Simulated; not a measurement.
# Sr₈Ga₇: crystal structure

Sr₈Ga₇ in the cubic space group P2₁3, a = 12.307 Å. This is the relaxed structure, by PBEsol.

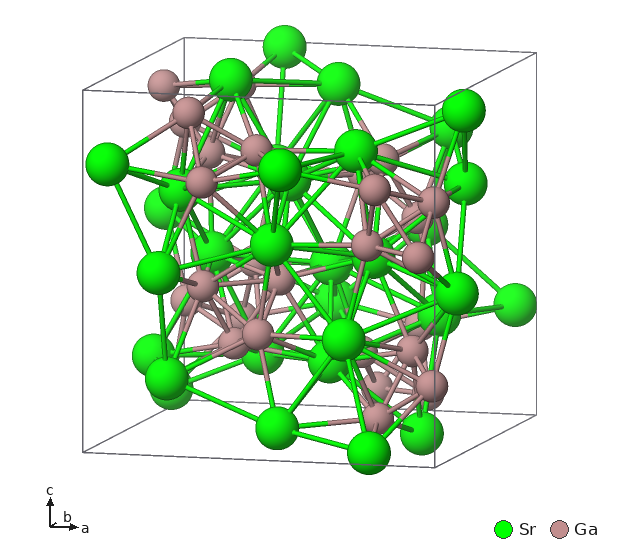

Thin lines mark the conventional cell.

Of the 32 Sr atoms in the cell, 20 have nine Sr and six Ga neighbours, 3.22–4.37 Å away. The other 12 have nine Sr and five Ga neighbours, 3.22–4.12 Å away. Of the 28 Ga atoms in the cell, 16 have six Sr and three Ga neighbours, 2.66–3.48 Å away. The other 12 have seven Sr and two Ga neighbours, two at 2.64 Å and seven at 3.22–3.50 Å.

The conventional cell holds 4 formula units in 1864.1 Å³, which makes a density of 4.24 g/cm³. The structure is taken as given: this run doesn't tell whether it is the form that the compound takes at room conditions.

The run (cell relaxation, PBEsol, Sr8Ga7, 60 atoms, k-mesh 3×3×3, cutoff 420 eV) took 15 min on 4 threads of Arm Neoverse V1, shared host.
